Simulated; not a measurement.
**C (C2/m): SCF with some post-processing in Python**

Aim: an SCF with some post-processing, for C (C2/m), run from a script.

Computed with the Python package of the program. Level of theory: DFT PBEsol, plane waves, PAW.

### Step 1. Starting point

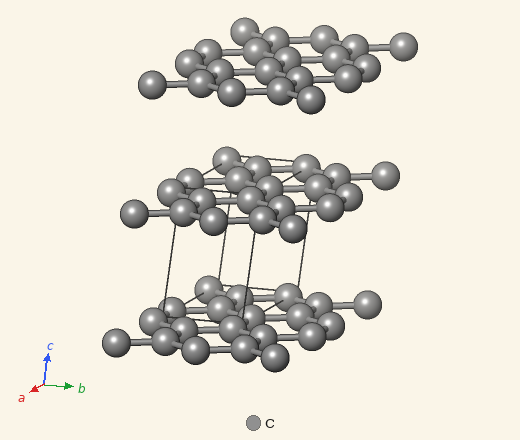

The structure that the script starts from, seen slightly off an axis (carbon grey). 2×2×2 cells are drawn. The cell is the conventional one. Atoms on cell faces are repeated.

The script holds or builds the structure itself.

### Step 2. The code

c_analyse.py

```python
"""Electronic structure of C, looked at from several sides."""

from collections import Counter
from pathlib import Path
import warnings

import dft as az
from ase.io.cube import read_cube_data
from ase.units import Bohr
import numpy as np
from pymatgen.core import Structure
from scipy.ndimage import map_coordinates

XC = "PBEsol"
MESH = (10, 10, 6)
WIDTH_EV = 0.1


def main() -> None:
    warnings.simplefilter("ignore", az.DeckWarning)

    lattice = az.Lattice.of(
        (2.12732, -1.22828, 0.0),
        (2.12732, 1.22828, 0.0),
        (-1.37907, 0.0, 3.50283),
    )
    sites = [
        ("C", (0.83336, 0.83336, 9e-05)),
        ("C", (0.16664, 0.16664, 0.99991)),
    ]
    structure = az.Crystal(lattice=lattice)
    for symbol, position in sites:
        structure = structure.atom(symbol, position)

    calculation = (
        structure.calculation()
        .functional(XC)
        .kpoints(*MESH, center="gamma")  # the mesh must be finer for metals
        .occupations(az.OccupationsMethod.FERMI_DIRAC, width=WIDTH_EV)  # the run then minimises F = E - TS
        .compute(density=True, output_files={"volumetric_format": ["cube", "npy"]})
        .cutoff_correction(756)
    )
    outcome = calculation.run(threads=1)
    r = outcome.report

    for key in ("converged", "n_iterations", "n_electrons", "n_kpoints", "n_pw", "n_symmetry_ops", "free_energy_ev", "fermi_energy_ev"):
        print(f"{key:18s} {r[key]}")

    final = Structure(outcome.lattice.cell_ang, [s.symbol for s in outcome.lattice.sites], [s.position_frac for s in outcome.lattice.sites])
    # smooth valence density along the shortest bond of atom 0
    rho = outcome.density()
    total = sum(channel.density_e_per_ang3 for channel in rho.channels[:2])
    grid_cell = np.asarray(rho.fft_grid_basis) @ outcome.lattice.cell_ang
    partner = min(final.get_neighbors(final[0], 5.0), key=lambda n: n.nn_distance)
    line = np.linspace(final[0].coords, partner.coords, 13)
    points = (line @ np.linalg.inv(grid_cell)) * rho.dims
    values = map_coordinates(total, points.T, order=3, mode="grid-wrap")
    print(f"from {final[0].specie} to {partner.specie}, {partner.nn_distance:.3f} A")
    for t, value in zip(np.linspace(0, partner.nn_distance, 13), values):
        print(f"{t:7.3f} A  {value:9.4f} e/A^3")

    # cube files hold the density in electrons per cubic bohr
    folder = Path(outcome.write_results("cubes"))
    print("\n".join((folder / "rho.cube").read_text().splitlines()[: 6 + 2]))
    values, cube_atoms = read_cube_data(str(folder / "rho.cube"))
    print("electrons from the file:", round(values.mean() * cube_atoms.get_volume() / Bohr ** 3, 3))

    # estimate of what a larger basis would gain, without a second SCF
    estimate = r.get("cutoff_correction")
    if estimate:
        print("towards {} eV the energy would change by {:.2f} meV/atom".format(estimate["reference_ecutwfc_ev"], 1000 * estimate["energy_ev"] / len(outcome.lattice.sites)))

    # shortest distances, periodic images included
    for index, site in enumerate(final):
        near = final.get_neighbors(site, 4.5)
        edge = 1.15 * min(n.nn_distance for n in near)
        shell = Counter((round(n.nn_distance, 2), n.specie.symbol) for n in near if n.nn_distance < edge)
        print(f"{index:2d} {site.specie.symbol:2s}", ", ".join(f"{count} {symbol} at {d:.2f}" for (d, symbol), count in sorted(shell.items())))


if __name__ == "__main__":
    main()
```

### Step 3. Running it

The run is started by

```console
> python c_analyse.py
```

Log:

```text
converged          True
n_iterations       6
n_electrons        8.0
n_kpoints          172
n_pw               359
n_symmetry_ops     4
free_energy_ev     -493.38437162538287
fermi_energy_ev    6.577403929047315
from C to C, 1.418 A
  0.000 A     1.7883 e/A^3
  0.118 A     1.8643 e/A^3
  0.236 A     2.0324 e/A^3
  0.355 A     2.1401 e/A^3
  0.473 A     2.1274 e/A^3
  0.591 A     2.0638 e/A^3
  0.709 A     2.0338 e/A^3
  0.827 A     2.0638 e/A^3
  0.945 A     2.1274 e/A^3
  1.064 A     2.1401 e/A^3
  1.182 A     2.0324 e/A^3
  1.300 A     1.8643 e/A^3
  1.418 A     1.7883 e/A^3
dft rho
values in e/bohr^3 (x slowest, z fastest)
    2    0.000000    0.000000    0.000000
   18    0.223336   -0.128951    0.000000
   18    0.223336    0.128951    0.000000
   27   -0.096521    0.000000    0.245163
    6    6.000000    6.700067    0.000000    0.000596
    6    6.000000   -1.266027    0.000000    6.618794
electrons from the file: 8.0
towards 756.0 eV the energy would change by -3.89 meV/atom
 0 C  3 C at 1.42
 1 C  3 C at 1.42
```

Run time: 2.3 s. Hardware: 1 thread of AMD EPYC 7B13 (Zen 3), shared host; peak memory 0.43 GiB.

Lines on the test bed's own set-up are left out of the output.

### Step 4. Size and end state of the run

From the engine's report, whether the script printed it or not:

| item | value |
| --- | --- |
| SCF cycles in all | 6 |
| k-points solved | 172 |
| plane waves | 359 |
| bands | 8 |
| valence electrons | 8 |
| free energy (eV) | -493.38437 |
| Fermi level (eV) | 6.577 |
| lowest empty less highest filled level on the mesh, by band count (eV) | 1.369 |

### Step 5. Fields in real space

Axes a, b and c in the maps are those of this run's conventional cell (a, b, c = 4.255, 2.457, 3.765 Å).

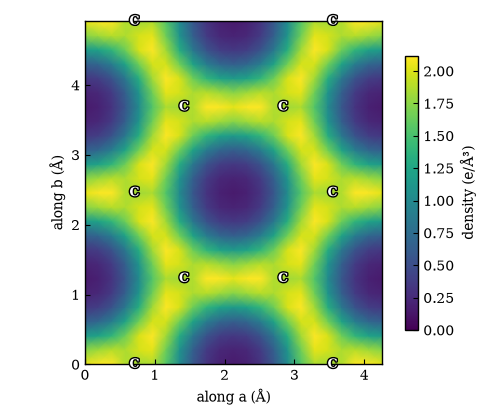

Density in a lattice plane of the grid's cell (edges 4.25 and 2.46 Å, at 0.000 of the third edge), which holds C. Only atoms in the plane are labelled. It is the smooth density of the valence electrons, not physical close to the nuclei.

### Step 6. Summary of results

| quantity | value |
| --- | --- |
| free energy | -493.3844 eV (-246.6922 eV/atom) |

**Reading.** The run converged in 6 cycles. Caveats:
- The zero of the levels is a convention of the potentials, so an absolute Fermi energy is no work function.
- Within a few hundredths of an angstrom the cell has the higher group R-3m; the lower one is a small distortion.
- An opening on this mesh may only mean that it misses a point where bands touch.
- Densities and potentials on the grid are those of the valence electrons, and inside the cores they hang on the potentials used. Whether this is the phase that is stable at ambient conditions was not tested.
